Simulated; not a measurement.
# Br on the As site in AlAs: how the atoms around it move

Br on the As site in AlAs, a crystal with space group F4̄3m: charge state +2, in a supercell of 54 atoms. The atoms were relaxed with r²SCAN.

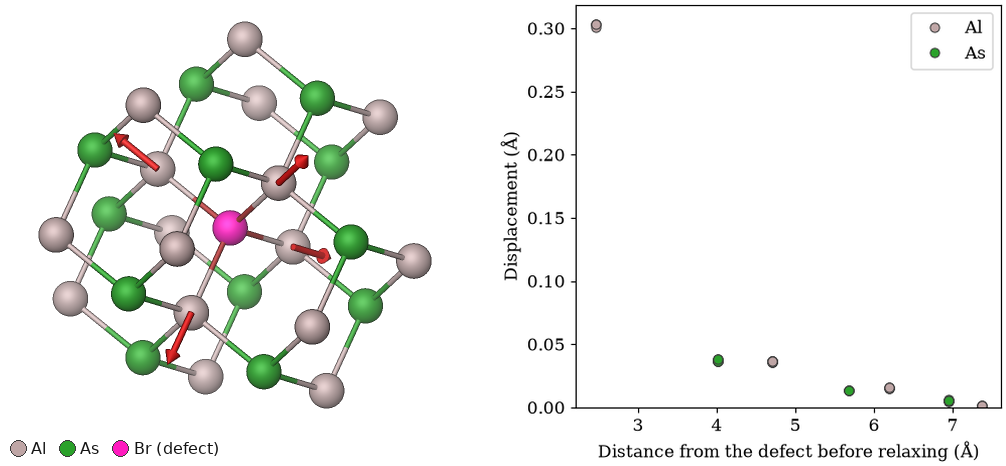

Left: the surroundings of the defect before relaxing, with arrows 5 times as long as the displacements. Right: how far each other atom moves.

The nearest neighbours of the Br atom are four Al. Their distance from it grows from 2.46 to 2.76 Å on average. The largest displacement of another atom is 0.30 Å; beyond 6.0 Å, half the shortest distance between a defect and its periodic image, no atom moves by more than 0.02 Å.

The run (relaxation of atoms, r2SCAN, Al27As26Br, 54 atoms, charge +2, k-mesh 2×2×2, cutoff 500 eV) took 8 min on 4 threads of Arm Neoverse V1, shared host.
